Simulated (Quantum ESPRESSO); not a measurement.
# KF (Carobbiite): zone-centre phonons, part 2 of 2

Which modes does KF (Carobbiite) have at the zone centre?

Quantum ESPRESSO 7.5; DFT LDA, scalar-relativistic, plane waves, PseudoDojo norm-conserving pseudopotentials.

So far. Step 2 (A first look): A gap of 5.8 eV opens on this mesh, so the crystal is taken as an insulator; the start stands at -3.6 GPa. Step 4 (Self-consistent run for the response): The cell stands at -0.011 GPa, close enough for phonons. The relaxed cell has a = 5.158 Å (conventional setting).

### 5. Linear response at Γ

At q = 0 one unit cell holds all displacements; symmetry groups them into irreducible representations that are solved one by one. The response to a field gives ε∞ and the Born charges, which polar modes need.

Input file ph.in:

```
phonons
&inputph
   prefix = 'x'
   outdir = './tmp'
   fildyn = 'g.dyn'
   tr2_ph = 1.0d-18
   epsil = .true.
/
0.000000000000 0.000000000000 0.000000000000
```

Run with:

```sh
OMP_NUM_THREADS=1 mpirun -n 4 ph.x -nk 4 -in ph.in > ph.out
```

The log of the run:

```text
[banners, grids, parts of the stress and lines that vanish by symmetry left out]
[banner, memory and clock lines left out]
Program PHONON v.7.5

     ./tmp/x.save/

     IMPORTANT: XC functional enforced from input :
     Exchange-correlation= PW
                           (   1   4   0   0   0   0   0)
     Any further DFT definition will be discarded
     Please, verify this is what you really want

     G-vector sticks info

     Reading collected, re-writing distributed wavefunctions in ./tmp/

     Number and degeneracy of irreps per q-point
       N         xq(1)         xq(2)         xq(3)   N irreps
       1   0.000000000   0.000000000   0.000000000       2
        3   3

     Calculation of q =    0.0000000   0.0000000   0.0000000

     phonons

     bravais-lattice index     =            0
     lattice parameter (alat)  =       6.8928  a.u.
     unit-cell volume          =     231.5619 (a.u.)^3
     number of atoms/cell      =            2
     number of atomic types    =            2
     kinetic-energy cut-off    =      84.0000  Ry
     charge density cut-off    =     336.0000  Ry
     convergence threshold     =      1.0E-18
     beta                      =       0.7000
     number of iterations used =            4
     Exchange-correlation= PW
                           (   1   4   0   0   0   0   0)

     celldm(1)=    6.89277  celldm(2)=    0.00000  celldm(3)=    0.00000
     celldm(4)=    0.00000  celldm(5)=    0.00000  celldm(6)=    0.00000

     crystal axes: (cart. coord. in units of alat)
               a(1) = (  0.0000  0.7071  0.7071 )
               a(2) = (  0.7071  0.0000  0.7071 )
               a(3) = (  0.7071  0.7071  0.0000 )

     reciprocal axes: (cart. coord. in units 2 pi/alat)
               b(1) = ( -0.7071  0.7071  0.7071 )
               b(2) = (  0.7071 -0.7071  0.7071 )
               b(3) = (  0.7071  0.7071 -0.7071 )

     Atoms inside the unit cell:

     Cartesian axes

     site n.  atom      mass           positions (alat units)
        1  K      39.0983   tau(    1) = (    0.00000    0.00000    0.00000  )
        2  F      18.9984   tau(    2) = (    0.70711    0.70711    0.70711  )

     Computing dynamical matrix for
                    q = (   0.0000000   0.0000000   0.0000000 )

     49 Sym.Ops. (with q -> -q+G )

     G cutoff =  404.3595  (  24045 G-vectors)     FFT grid: ( 45, 45, 45)
     number of k points=    16
                       cart. coord. in units 2pi/alat
        k(    1) = (   0.0000000   0.0000000   0.0000000), wk =   0.0092593
        k(    2) = (   0.1178511   0.1178511  -0.1178511), wk =   0.0740741
        k(    3) = (   0.2357023   0.2357023  -0.2357023), wk =   0.0740741
        [... further k-points left out ...]

     PseudoPot. # 1 for K  read from file:
     ./pseudo/K.upf
     Pseudo is Norm-conserving + core correction, Zval =  9.0
     Using radial grid of 2170 points,  6 beta functions with:
                l(1) =   0
                l(2) =   0
                l(3) =   1
                l(4) =   1
                l(5) =   2
                l(6) =   2

     PseudoPot. # 2 for F  read from file:
     ./pseudo/F.upf
     Pseudo is Norm-conserving + core correction, Zval =  7.0
     Using radial grid of  824 points,  5 beta functions with:
                l(1) =   0
                l(2) =   0
                l(3) =   1
                l(4) =   1
                l(5) =   2

     Mode symmetry, O_h (m-3m)  point group:

     Electric field:
     Dielectric constant
     Born effective charges as d Force / d E

     Atomic displacements:
     There are    2 irreducible representations

     Representation     1      3 modes -  To be done

     Representation     2      3 modes -  To be done

     Alpha used in Ewald sum =   2.8000

     Electric Fields Calculation

      iter #   1   av.it.:   6.3
      thresh= 1.000E-02 alpha_mix =  0.700 |ddv_scf|^2 =  3.017E-08

      iter #   2   av.it.:  12.4
      thresh= 1.737E-05 alpha_mix =  0.700 |ddv_scf|^2 =  4.777E-09

      iter #   3   av.it.:  12.0
      thresh= 6.911E-06 alpha_mix =  0.700 |ddv_scf|^2 =  3.206E-11

      iter #   4   av.it.:  11.9
      thresh= 5.662E-07 alpha_mix =  0.700 |ddv_scf|^2 =  1.200E-12

      iter #   5   av.it.:  11.5
      thresh= 1.095E-07 alpha_mix =  0.700 |ddv_scf|^2 =  1.644E-14

      iter #   6   av.it.:  12.2
      thresh= 1.282E-08 alpha_mix =  0.700 |ddv_scf|^2 =  1.425E-16

      iter #   7   av.it.:  11.5
      thresh= 1.194E-09 alpha_mix =  0.700 |ddv_scf|^2 =  6.115E-18

      iter #   8   av.it.:  11.8
      thresh= 2.473E-10 alpha_mix =  0.700 |ddv_scf|^2 =  8.292E-21

     End of electric fields calculation

          Dielectric constant in cartesian axis

          (       2.095076500      -0.000000000      -0.000000000 )
          (      -0.000000000       2.095076500      -0.000000000 )
          (      -0.000000000      -0.000000000       2.095076500 )

          Effective charges (d Force / dE) in cartesian axis without acoustic sum rule applied (asr)

           atom    1  K     Mean Z*:        1.15058
      Ex  (        1.15058        0.00000       -0.00000 )
      Ey  (        0.00000        1.15058        0.00000 )
      Ez  (        0.00000       -0.00000        1.15058 )
           atom    2  F     Mean Z*:       -1.15057
      Ex  (       -1.15057       -0.00000       -0.00000 )
      Ey  (       -0.00000       -1.15057       -0.00000 )
      Ez  (       -0.00000       -0.00000       -1.15057 )

          Effective charges Sum: Mean:        0.00001
              0.00001       -0.00000       -0.00000
              0.00000        0.00001       -0.00000
             -0.00000       -0.00000        0.00001

          Effective charges (d Force / dE) in cartesian axis with asr applied:
           atom    1  K     Mean Z*:        1.15058
      E*x (        1.15058        0.00000        0.00000 )
      E*y (        0.00000        1.15058        0.00000 )
      E*z (        0.00000        0.00000        1.15058 )
           atom    2  F     Mean Z*:       -1.15058
      E*x (       -1.15058       -0.00000       -0.00000 )
      E*y (       -0.00000       -1.15058       -0.00000 )
      E*z (       -0.00000       -0.00000       -1.15058 )

     Representation #   1 modes #   1   2   3

     Self-consistent Calculation

      iter #   1   av.it.:   7.0
      thresh= 1.000E-02 alpha_mix =  0.700 |ddv_scf|^2 =  7.088E-07

      iter #   2   av.it.:  12.1
      thresh= 8.419E-05 alpha_mix =  0.700 |ddv_scf|^2 =  7.155E-09

      iter #   3   av.it.:  12.5
      thresh= 8.459E-06 alpha_mix =  0.700 |ddv_scf|^2 =  5.811E-10

      iter #   4   av.it.:  12.3
      thresh= 2.411E-06 alpha_mix =  0.700 |ddv_scf|^2 =  5.971E-12

      iter #   5   av.it.:  12.4
      thresh= 2.444E-07 alpha_mix =  0.700 |ddv_scf|^2 =  1.279E-13

      iter #   6   av.it.:  12.2
      thresh= 3.576E-08 alpha_mix =  0.700 |ddv_scf|^2 =  3.884E-16

      iter #   7   av.it.:  12.0
      thresh= 1.971E-09 alpha_mix =  0.700 |ddv_scf|^2 =  2.018E-17

      iter #   8   av.it.:  12.0
      thresh= 4.493E-10 alpha_mix =  0.700 |ddv_scf|^2 =  4.956E-20

     End of self-consistent calculation

     Convergence has been achieved

     Representation #   2 modes #   4   5   6

     Self-consistent Calculation

      iter #   1   av.it.:   6.9
      thresh= 1.000E-02 alpha_mix =  0.700 |ddv_scf|^2 =  5.940E-07

      iter #   2   av.it.:  12.4
      thresh= 7.707E-05 alpha_mix =  0.700 |ddv_scf|^2 =  7.181E-08

      iter #   3   av.it.:  12.2
      thresh= 2.680E-05 alpha_mix =  0.700 |ddv_scf|^2 =  7.789E-10

      iter #   4   av.it.:  11.9
      thresh= 2.791E-06 alpha_mix =  0.700 |ddv_scf|^2 =  1.060E-12

      iter #   5   av.it.:  12.5
      thresh= 1.029E-07 alpha_mix =  0.700 |ddv_scf|^2 =  2.066E-14

      iter #   6   av.it.:  12.2
      thresh= 1.437E-08 alpha_mix =  0.700 |ddv_scf|^2 =  1.174E-16

      iter #   7   av.it.:  12.9
      thresh= 1.083E-09 alpha_mix =  0.700 |ddv_scf|^2 =  7.887E-19

     End of self-consistent calculation

     Convergence has been achieved

     Number of q in the star =    1
     List of q in the star:
          1   0.000000000   0.000000000   0.000000000

          Dielectric constant in cartesian axis

          (       2.095076500      -0.000000000      -0.000000000 )
          (      -0.000000000       2.095076500      -0.000000000 )
          (      -0.000000000      -0.000000000       2.095076500 )

          Effective charges (d Force / dE) in cartesian axis without acoustic sum rule applied (asr)

           atom    1  K     Mean Z*:        1.15058
      Ex  (        1.15058        0.00000       -0.00000 )
      Ey  (        0.00000        1.15058        0.00000 )
      Ez  (        0.00000       -0.00000        1.15058 )
           atom    2  F     Mean Z*:       -1.15057
      Ex  (       -1.15057       -0.00000       -0.00000 )
      Ey  (       -0.00000       -1.15057       -0.00000 )
      Ez  (       -0.00000       -0.00000       -1.15057 )

          Effective charges Sum: Mean:        0.00001
              0.00001       -0.00000       -0.00000
              0.00000        0.00001       -0.00000
             -0.00000       -0.00000        0.00001

          Effective charges (d Force / dE) in cartesian axis with asr applied:
           atom    1  K     Mean Z*:        1.15058
      E*x (        1.15058        0.00000        0.00000 )
      E*y (        0.00000        1.15058        0.00000 )
      E*z (        0.00000        0.00000        1.15058 )
           atom    2  F     Mean Z*:       -1.15058
      E*x (       -1.15058       -0.00000       -0.00000 )
      E*y (       -0.00000       -1.15058       -0.00000 )
      E*z (       -0.00000       -0.00000       -1.15058 )

     Diagonalizing the dynamical matrix

     q = (    0.000000000   0.000000000   0.000000000 )

 **************************************************************************
     freq (    1) =      -0.104485 [THz] =      -3.485256 [cm-1]
     freq (    2) =      -0.104485 [THz] =      -3.485256 [cm-1]
     freq (    3) =      -0.104485 [THz] =      -3.485256 [cm-1]
     freq (    4) =       6.323947 [THz] =     210.944170 [cm-1]
     freq (    5) =       6.323947 [THz] =     210.944170 [cm-1]
     freq (    6) =       6.323947 [THz] =     210.944170 [cm-1]
 **************************************************************************

     Mode symmetry, O_h (m-3m)  point group:

     freq (   1-   3) =         -3.5  [cm-1]   --> T_1u G_15  G_4- I
     freq (   4-   6) =        210.9  [cm-1]   --> T_1u G_15  G_4- I
```

Run time: 4.9 min. Hardware: 4 MPI ranks of Intel Xeon at 2.50GHz (Skylake/Cascade Lake), shared host; 13 min of CPU time.

Numbers from this step:

```
miss of the charge sum rule                                       : 1.00e-5 e
largest acoustic frequency at the zone centre before the sum rule : -3.49 cm⁻¹
highest optical zone-centre mode (no LO-TO term)                  : 210.9 cm⁻¹
lowest optical zone-centre mode                                   : 210.9 cm⁻¹
mean high-frequency dielectric constant                           : 2.095
largest Born charge in size (third of the trace)                  : 1.151 e
```

Born charge (rows field, columns displacement), before the sum rule (e), principal values of the symmetric part by kind of site:

| atom | atoms with these values | low | middle | high | mean |
| --- | --- | --- | --- | --- | --- |
| K1 | 1 | 1.15 | 1.15 | 1.15 | 1.15 |
| F2 | 1 | -1.15 | -1.15 | -1.15 | -1.15 |

In full for K1:

```
1.15 0.00 0.00
0.00 1.15 0.00
0.00 0.00 1.15
```

High-frequency dielectric tensor:

```
2.10 0.00 0.00
0.00 2.10 0.00
0.00 0.00 2.10
```

The acoustic modes at Γ come out as far as 3.5 cm⁻¹ from zero, where they should vanish, a small numerical error; the Born charges miss their sum rule by 1.0e-5 e, which is good.

### 6. Zone-centre analysis

A rigid shift of the crystal must cost nothing, but grids and finite bases break this; the acoustic sum rule is imposed before the matrix is diagonalised again. With Born charges the intensities follow, and the static dielectric tensor.

Input file dynmat.in:

```
&input
   fildyn = 'g.dyn'
   asr = 'simple'
   fileig = 'dynmat.eig'
   lperm = .true.
/
```

Run with:

```sh
dynmat.x -in dynmat.in > dynmat.out
```

The log of the run:

```text
[banner, memory and clock lines left out]
Program DYNMAT v.7.5

     Reading Dynamical Matrix from file g.dyn
     ...Force constants read
     ...epsilon and Z* read
     A direction for q was not specified:TO-LO splitting will be absent

     Polarizability (A^3 units)
     multiply by 0.732587 for Clausius-Mossotti correction
         2.990234   -0.000000   -0.000000
        -0.000000    2.990234   -0.000000
        -0.000000   -0.000000    2.990234

     IR activities are in (D/A)^2/amu units

# mode   [cm-1]    [THz]      IR
    1     -0.00   -0.0000    0.0000
    2      0.00    0.0000    0.0000
    3      0.00    0.0000    0.0000
    4    210.97    6.3248    2.3888
    5    210.97    6.3248    2.3888
    6    210.97    6.3248    2.3888

Electronic dielectric permittivity tensor (relative, adimensional)
         2.095077   -0.000000   -0.000000
        -0.000000    2.095077   -0.000000
        -0.000000   -0.000000    2.095077

 ... with zone-center polar mode contributions
         5.430908    0.000000   -0.000000
         0.000000    5.430908   -0.000000
        -0.000000   -0.000000    5.430908
```

Wall time 1.1 s (1 thread).

Numbers from this step:

```yaml
highest_optical_zone_centre_mode_no_lo_to_term: 211.0 cm⁻¹
lowest_optical_zone_centre_mode: 211.0 cm⁻¹
mean_static_dielectric_constant: 5.431
```

Unit eigenvectors of the mass-weighted matrix after the sum rule; no LO-TO term. The modes at Γ (shares of kinetic energy by element, %):

| mode | frequency (cm⁻¹) | symmetry | K % | F % |
| --- | --- | --- | --- | --- |
| 1 | 0.0 | acoustic | 67 | 33 |
| 2 | 0.0 | acoustic | 67 | 33 |
| 3 | 0.0 | acoustic | 67 | 33 |
| 4 | 211.0 | T1u | 33 | 67 |
| 5 | 211.0 | T1u | 33 | 67 |
| 6 | 211.0 | T1u | 33 | 67 |

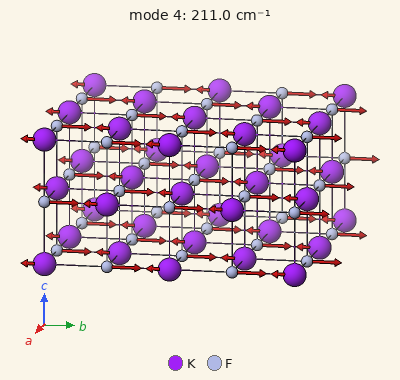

Displacement patterns of mode 4 at Γ; arrows are exaggerated. 2×2×1 conventional cells are drawn. Some periodic images of atoms are drawn too.

Degenerate modes summed, no LO-TO term. Lines of the infrared spectrum (strongest = 100):

| position (cm⁻¹) | lines merged | label | IR intensity, relative |
| --- | --- | --- | --- |
| 211 | 3 | T1u | 100 |

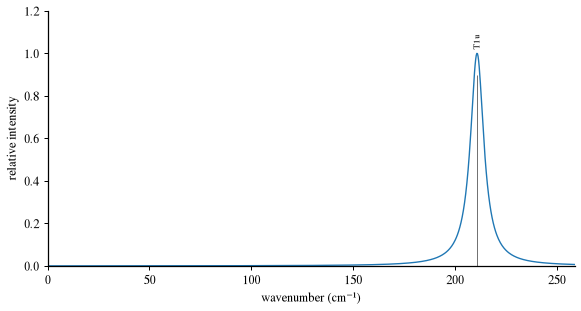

The infrared spectrum, broadened with Lorentzians of width 8 cm⁻¹; bars mark the lines.

Static dielectric tensor (ions relaxed, fixed cell):

```
5.43 0.00 0.00
0.00 5.43 0.00
0.00 0.00 5.43
```

The rule moves no optical mode by more than 0.1 cm⁻¹.

### 7. The LO-TO splitting (1 0 0)

A longitudinal polar mode sets up a macroscopic field that stiffens it; the term hangs on the direction from which q goes to zero.

Input file dynmat.in:

```
&input
   fildyn = 'g.dyn'
   asr = 'simple'
   fileig = 'dynmat.eig'
   q(1) = 1.0
   q(2) = 0.0
   q(3) = 0.0
/
```

Run with:

```sh
dynmat.x -in dynmat.in > dynmat.out
```

The log of the run:

```text
[banner, memory and clock lines left out]
Program DYNMAT v.7.5

     Reading Dynamical Matrix from file g.dyn
     ...Force constants read
     ...epsilon and Z* read

     Polarizability (A^3 units)
     multiply by 0.732587 for Clausius-Mossotti correction
         2.990234   -0.000000   -0.000000
        -0.000000    2.990234   -0.000000
        -0.000000   -0.000000    2.990234

     IR activities are in (D/A)^2/amu units

# mode   [cm-1]    [THz]      IR
    1     -0.00   -0.0000    0.0000
    2     -0.00   -0.0000    0.0000
    3      0.00    0.0000    0.0000
    4    210.97    6.3248    2.3888
    5    210.97    6.3248    2.3888
    6    339.68   10.1832    2.3888
```

The job ended after 0.99 s (1 thread).

Numbers from this step:

* highest mode moved by the LO-TO term: 339.7 cm⁻¹

Zone-centre frequencies as printed; negative means imaginary. Modes:

| mode | frequency (cm⁻¹) |
| --- | --- |
| 1 | 0 |
| 2 | 0 |
| 3 | 0 |
| 4 | 211 |
| 5 | 211 |
| 6 | 339.7 |

The field moves one mode, from 211 to 340 cm⁻¹; the others stay.

### 8. Outcome

- space group after relaxation: Fm-3m
- volume per atom: 17.2 Å³
- gap on the k-mesh: 6.40 eV
- highest optical zone-centre mode (no LO-TO term): 211.0 cm⁻¹
- highest mode moved by the LO-TO term: 339.7 cm⁻¹
- mean high-frequency dielectric constant: 2.10
- largest Born charge in size (third of the trace): 1.15 e
- mean static dielectric constant: 5.43
- imaginary optical modes at the zone centre (no q mesh in this session): none

What this shows: At the LDA level the optical modes of KF (Carobbiite) at the zone centre (no LO-TO term) lie at 211 cm⁻¹. Along the directions run, the highest mode that the macroscopic field moves lies at 340 cm⁻¹. Lattice motion raises the mean dielectric constant from 2.095 to 5.431. The Born charge of K is 1.151 e against a formal charge of +1, somewhat above it. The Lyddane-Sachs-Teller relation holds: (ωLO/ωTO)² is 2.59 and ε₀/ε∞ is 2.59. Left out of this account: PBE with PseudoDojo NC, since it is gradient-corrected and no frozen-mode check or second program bears its response out; PBEsol with PseudoDojo NC, since it is gradient-corrected and no frozen-mode check or second program bears its response out. What is said of the levels holds for those shown. These are harmonic frequencies at zero temperature: anharmonic shifts and linewidths and thermal expansion are left out.

[Host names and launcher messages were left out of these logs when they were recorded.]

[Logs are printed without paths, hosts, clocks, repeated set-up lines and the standing remarks that a program may print on its own settings, such as how far it seeks lower states.]

[Hosts, paths, dates, database ids (printed as entryN), source tags and the programs' standing remarks are cut or masked in the printed files.]
